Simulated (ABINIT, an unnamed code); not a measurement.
**Quasiparticle gap of KRb2InF6 (Fm-3m) in ABINIT**

Aim: the G0W0 gap of KRb2InF6 (Fm-3m) on LDA, step by step.

Calculated with ABINIT 10.8.3; LDA and many-body steps on it, plane waves.

## 1. The structure

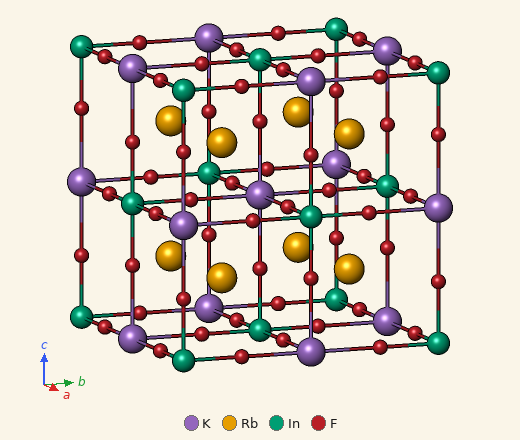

Start, viewed slightly off an axis; potassium purple, rubidium orange, indium teal, fluorine red. This picture shows the conventional cell, with its axes. Some periodic images of atoms are drawn too.

The cell and positions come from the Crystallography Open Database and are kept as given unless a step says otherwise.

## 2. Ground state

This step: ABINIT 10.8.3; DFT, LDA, plane waves, norm-conserving pseudopotentials.

The ground-state density comes first.

The input, run.abi:

```
acell 3*1.0 Angstrom
rprim 
  -0.000000000000 4.545515000000 4.545515000000
  4.545515000000 -0.000000000000 4.545515000000
  4.545515000000 4.545515000000 -0.000000000000
ntypat 4
znucl 19 37 49 9
natom 10
typat 1 2 2 3 4 4 4 4 4 4
xred 
  0.500000000000 0.500000000000 0.500000000000
  0.250000000000 0.250000000000 0.250000000000
  0.750000000000 0.750000000000 0.750000000000
  0.000000000000 -0.000000000000 -0.000000000000
  0.228000000000 0.228000000000 0.772000000000
  0.772000000000 0.772000000000 0.228000000000
  0.772000000000 0.228000000000 0.228000000000
  0.228000000000 0.772000000000 0.772000000000
  0.228000000000 0.772000000000 0.228000000000
  0.772000000000 0.228000000000 0.772000000000
pp_dirpath "pseudos"
pseudos "K.upf, Rb.upf, In.upf, F.upf"
ecut 36
ngkpt 4 4 4
nshiftk 1
shiftk 0 0 0
kptopt 1
chksymbreak 0
nband 54
occopt 1
tolvrs 1e-10
nstep 60
prtwf 0
optforces 0
optstress 0
indata_prefix "in"
outdata_prefix "out"
tmpdata_prefix "tmp"
```

Launch:

```console
$ OMP_NUM_THREADS=1 mpirun -n 8 abinit run.abi > log
```

Numbers of over 12 decimals in the logs are rounded to 6 here.

Log:

```text
.Version 10.8.3 of ABINIT. v10.8.2 released Aug 2026.

 Symmetries : space group Fm -3 m (#225); Bravais cF (face-center cubic)
================================================================================
 Values of the parameters that define the memory need of the present run
     intxc =       0    ionmov =       0      iscf =       7    lmnmax =       6
     lnmax =       6     mgfft =      72  mpssoang =       3    mqgrid =    3001
     natom =      10  nloc_mem =       1    nspden =       1   nspinor =       1
    nsppol =       1      nsym =      48    n1xccc =    2501    ntypat =       4
    occopt =       1   xclevel =       1
-    mband =          54        mffmem =           1         mkmem =           1
       mpw =       13116          nfft =      373248          nkpt =           8
================================================================================
  Rough estimation (10% accuracy) of disk space for files :
================================================================================

--------------------------------------------------------------------------------
------------- Echo of variables that govern the present computation ------------
--------------------------------------------------------------------------------
 -outvars: echo values of preprocessed input variables --------
            acell      1.8897261259E+00  1.8897261259E+00  1.8897261259E+00 Bohr

      chksymbreak           0
             ecut      3.60000000E+01 Hartree
-          fftalg         312

              ixc       -1012
              kpt      0.00000000E+00  0.00000000E+00  0.00000000E+00
                       2.50000000E-01  0.00000000E+00  0.00000000E+00
                       5.00000000E-01  0.00000000E+00  0.00000000E+00
                       2.50000000E-01  2.50000000E-01  0.00000000E+00
                       5.00000000E-01  2.50000000E-01  0.00000000E+00
                      -2.50000000E-01  2.50000000E-01  0.00000000E+00
                       5.00000000E-01  5.00000000E-01  0.00000000E+00
                      -2.50000000E-01  5.00000000E-01  2.50000000E-01
         kptrlatt        4    0    0      0    4    0      0    0    4
          kptrlen      4.85911247E+01
P           mkmem           1
            natom          10
            nband          54
            ngfft          72      72      72
             nkpt           8
            nstep          60
             nsym          48
           ntypat           4
              occ      2.000000  2.000000  2.000000  2.000000  2.000000  2.000000
                       2.000000  2.000000  2.000000  2.000000  2.000000  2.000000
                       2.000000  2.000000  2.000000  2.000000  2.000000  2.000000
                       2.000000  2.000000  2.000000  2.000000  2.000000  2.000000
                       2.000000  2.000000  2.000000  2.000000  2.000000  2.000000
                       2.000000  2.000000  2.000000  2.000000  2.000000  2.000000
                       2.000000  2.000000  2.000000  2.000000  2.000000  2.000000
                       2.000000  2.000000  2.000000  0.000000  0.000000  0.000000
                       0.000000  0.000000  0.000000  0.000000  0.000000  0.000000
        optforces           0
        optstress           0
            prtwf           0
            rprim     -0.0000000000E+00  4.5455150000E+00  4.5455150000E+00
                       4.5455150000E+00 -0.0000000000E+00  4.5455150000E+00
                       4.5455150000E+00  4.5455150000E+00 -0.0000000000E+00
          spgroup         225

           tolvrs      1.00000000E-10

             xred      5.0000000000E-01  5.0000000000E-01  5.0000000000E-01
                       2.5000000000E-01  2.5000000000E-01  2.5000000000E-01
[...]
znucl       19.00000   37.00000   49.00000    9.00000

================================================================================

 chkinp: Checking input parameters for consistency.

================================================================================
== DATASET  1 ==================================================================
-   mpi_nproc: 8, omp_nthreads: 1 (-1 if OMP is not activated)

--- !DatasetInfo
iteration_state: {dtset: 1, }
dimensions: {natom: 10, nkpt: 8, mband: 54, nsppol: 1, nspinor: 1, nspden: 1, mpw: 13116, }
cutoff_energies: {ecut:  36.0, pawecutdg:  -1.0, }
electrons: {nelect:   9.00000000E+01, charge:   0.00000000E+00, occopt:   1.00000000E+00, tsmear:   1.00000000E-02, }

 Real(R)+Recip(G) space primitive vectors, cartesian coordinates (Bohr,Bohr^-1):
 R(1)=  0.0000000  8.5897785  8.5897785  G(1)= -0.0582087  0.0582087  0.0582087
 R(2)=  8.5897785  0.0000000  8.5897785  G(2)=  0.0582087 -0.0582087  0.0582087
 R(3)=  8.5897785  8.5897785  0.0000000  G(3)=  0.0582087  0.0582087 -0.0582087
 Unit cell volume ucvol=  1.2675815E+03 bohr^3
 Angles (23,13,12)=  6.00000000E+01  6.00000000E+01  6.00000000E+01 degrees

 getcut: wavevector=  0.0000  0.0000  0.0000  ngfft=  72  72  72
         ecut(hartree)=     36.000   => boxcut(ratio)=   2.19442

--- Pseudopotential description ------------------------------------------------
- K Generated using ONCVPSP code by D. R. Hamann
- 19.00000   9.00000  180309                  znucl, zion, pspdat
12 -1012 2 -1 2170                            pspcod,pspxc,lmax,lloc,mmax
     nproj     2     2     2
[...]
2   -2.364936
 pspatm: atomic psp has been read  and splines computed

   1.26618342E+04                                ecore*ucvol(ha*bohr**3)
--------------------------------------------------------------------------------

_setup2: Arith. and geom. avg. npw (full set) are   13083.453   13083.446

================================================================================

--- !BeginCycle
iteration_state: {dtset: 1, }
solver: {iscf: 7, nstep: 60, nline: 4, wfoptalg: 0, }
tolerances: {tolvrs: 1.00E-10, }

     iter   Etot(hartree)      deltaE(h)  residm     vres2
 ETOT  1  -429.69648382220    -4.297E+02 2.699E-01 2.787E+03
 ETOT  2  -431.23216930749    -1.536E+00 1.240E-02 1.421E+03
 ETOT  3  -431.42082669021    -1.887E-01 5.865E-03 2.542E+02
 ETOT  4  -431.43193900091    -1.111E-02 3.505E-03 1.360E+02
 ETOT  5  -431.43456763826    -2.629E-03 2.099E-03 3.283E+01
 ETOT  6  -431.43726668258    -2.699E-03 1.713E-03 3.760E-01
 ETOT  7  -431.43729001825    -2.334E-05 8.563E-04 5.285E-02
 ETOT  8  -431.43729088000    -8.618E-07 6.436E-04 1.056E-02
 ETOT  9  -431.43729116527    -2.853E-07 2.914E-04 1.852E-03
 ETOT 10  -431.43729127124    -1.060E-07 2.076E-04 1.074E-05
 ETOT 11  -431.43729127243    -1.189E-09 8.954E-05 9.902E-07
 ETOT 12  -431.43729127259    -1.601E-10 6.277E-05 5.654E-09
 ETOT 13  -431.43729127260    -1.245E-11 2.661E-05 7.137E-10
 ETOT 14  -431.43729127259     6.708E-12 2.813E-05 1.222E-11

 At SCF step   14       vres2   =  1.22E-11 < tolvrs=  1.00E-10 =>converged.

--- !ResultsGS
iteration_state: {dtset: 1, }
comment   : Summary of ground state results
lattice_vectors:
- [ -0.0000000,   8.5897785,   8.5897785, ]
- [  8.5897785,  -0.0000000,   8.5897785, ]
- [  8.5897785,   8.5897785,  -0.0000000, ]
lattice_lengths: [  12.14778,   12.14778,   12.14778, ]
lattice_angles: [ 60.000,  60.000,  60.000, ] # degrees, (23, 13, 12)
lattice_volume:   1.2675815E+03
convergence: {deltae:  6.708E-12, res2:  1.222E-11, residm:  2.813E-05, diffor:  0.000E+00, }
etotal    :  -4.31437291E+02
entropy   :   0.00000000E+00
fermie    :  -5.28883604E-02
cartesian_stress_tensor: null
pressure_GPa: null
xred      :
- [  5.0000E-01,   5.0000E-01,   5.0000E-01,  K]
- [  2.5000E-01,   2.5000E-01,   2.5000E-01, Rb]
- [  7.5000E-01,   7.5000E-01,   7.5000E-01, Rb]
- [  0.0000E+00,   0.0000E+00,   0.0000E+00, In]
- [  2.2800E-01,   2.2800E-01,   7.7200E-01,  F]
- [  7.7200E-01,   7.7200E-01,   2.2800E-01,  F]
- [  7.7200E-01,   2.2800E-01,   2.2800E-01,  F]
- [  2.2800E-01,   7.7200E-01,   7.7200E-01,  F]
- [  2.2800E-01,   7.7200E-01,   2.2800E-01,  F]
- [  7.7200E-01,   2.2800E-01,   7.7200E-01,  F]
cartesian_forces: null
force_length_stats: {min: null, max: null, mean: null, }

 Integrated electronic density in atomic spheres:
 ------------------------------------------------
 Atom  Sphere_radius  Integrated_density
[...]
================================================================================

 ----iterations are completed or convergence reached----

 Mean square residual over all n,k,spin=   28.404E-08; max=  28.125E-06
 reduced coordinates (array xred) for   10 atoms
[...]
0.772000000000      0.772000000000      0.228000000000
       0.772000000000      0.228000000000      0.228000000000
       0.228000000000      0.772000000000      0.772000000000
       0.228000000000      0.772000000000      0.228000000000
       0.772000000000      0.228000000000      0.772000000000
 rms dE/dt=  0.0000E+00; max dE/dt=  0.0000E+00; dE/dt below (all hartree)
    1       0.000000000000      0.000000000000      0.000000000000
    2       0.000000000000      0.000000000000      0.000000000000
    3       0.000000000000      0.000000000000      0.000000000000
    4       0.000000000000      0.000000000000      0.000000000000
    5       0.000000000000      0.000000000000      0.000000000000
    6       0.000000000000      0.000000000000      0.000000000000
    7       0.000000000000      0.000000000000      0.000000000000
    8       0.000000000000      0.000000000000      0.000000000000
    9       0.000000000000      0.000000000000      0.000000000000
   10       0.000000000000      0.000000000000      0.000000000000

 cartesian coordinates (angstrom) at end:
[...]
6      4.545515     4.545515     7.018275
    7      2.072755     4.545515     4.545515
    8      7.018275     4.545515     4.545515
    9      4.545515     2.072755     4.545515
   10      4.545515     7.018275     4.545515
 length scales=  1.889726125908  1.889726125908  1.889726125908 bohr
              =  1.000000000000  1.000000000000  1.000000000000 angstroms
 prteigrs : about to open file out_EIG
 Fermi (or HOMO) energy (hartree) =  -0.05289   Average Vxc (hartree)=  -0.34654
 Eigenvalues (hartree) for nkpt=   8  k points:
 kpt#   1, nband= 54, wtk=  0.01563, kpt=  0.0000  0.0000  0.0000 (reduced coord)
  -4.12110   -2.60048   -2.60048   -2.60048   -0.95618   -0.89208   -0.89114   -0.75910
  -0.75078   -0.75078   -0.74916   -0.74916   -0.74916   -0.42823   -0.42823   -0.42823
  -0.42472   -0.42472   -0.36171   -0.36171   -0.36171   -0.31108   -0.31108   -0.31108
  -0.30572   -0.30572   -0.30572   -0.19115   -0.11716   -0.11716   -0.11716   -0.08804
  -0.08804   -0.08804   -0.07189   -0.07189   -0.07189   -0.06852   -0.06852   -0.06852
  -0.06406   -0.06406   -0.05628   -0.05628   -0.05628    0.14064    0.27227    0.27227
   0.28121    0.28121    0.28121    0.28376    0.33314    0.33314
 prteigrs : prtvol=0 or 1, do not print more k-points.

--- !EnergyTerms
iteration_state     : {dtset: 1, }
comment             : Components of total free energy in Hartree
kinetic             :  1.89552016478293E+02
hartree             :  1.63001696959061E+02
xc                  : -8.07119330031184E+01
Ewald energy        : -2.22745276665926E+02
psp_core            :  9.98897068491031E+00
local_psp           : -4.58841206219886E+02
non_local_psp       : -3.16815595059261E+01
total_energy        : -4.31437291272591E+02
total_energy_eV     : -1.17400067737383E+04
band_energy         : -5.15883471535345E+01

== END DATASET(S) ==============================================================
================================================================================

 -outvars: echo values of variables after computation  --------
           etotal     -4.3143729127E+02
            nband          54
             nkpt           8
          spgroup         225
 [... the other variables as echoed above ...]

 Calculation completed.
```

It took 76 s on 8 MPI ranks of Intel Xeon 6975P-C (Granite Rapids), shared host; peak memory 1.3 GiB.

Numbers from this step:

```
total energy               : -11740.0068 eV
gap                        : 5.266 eV
k of the valence top       : 0.5, 0, 0
k of the conduction bottom : 0, 0, 0
least direct gap           : 5.358 eV
```

The gap is indirect, with the least direct gap 0.09 eV higher.

(Part 1 of 3 ends here.)

[Paths, hosts, dates, memory and timing lines, banners, echoed tables and standing remarks are left out of the program output.]

[Logs are printed without paths, hosts, clocks, repeated set-up lines and the standing remarks that a program may print on its own settings, such as how far it seeks lower states.]

[Runs of the session that timed out or met a known fault of the program may be left out.]

[Hosts, paths, dates, database ids (printed as entryN), source tags and the programs' standing remarks are cut or masked in the printed files.]

[G0W0 gaps are taken among the corrected bands and points alone; a level outside them can change the order at an edge.]

[Where the unnamed code stands beside ABINIT at settings called matched, ABINIT's density can come from a denser mesh and the files from another edition; pairs whose starting gaps differed by over 0.03 eV were left out, so agreement reads better than it is.]
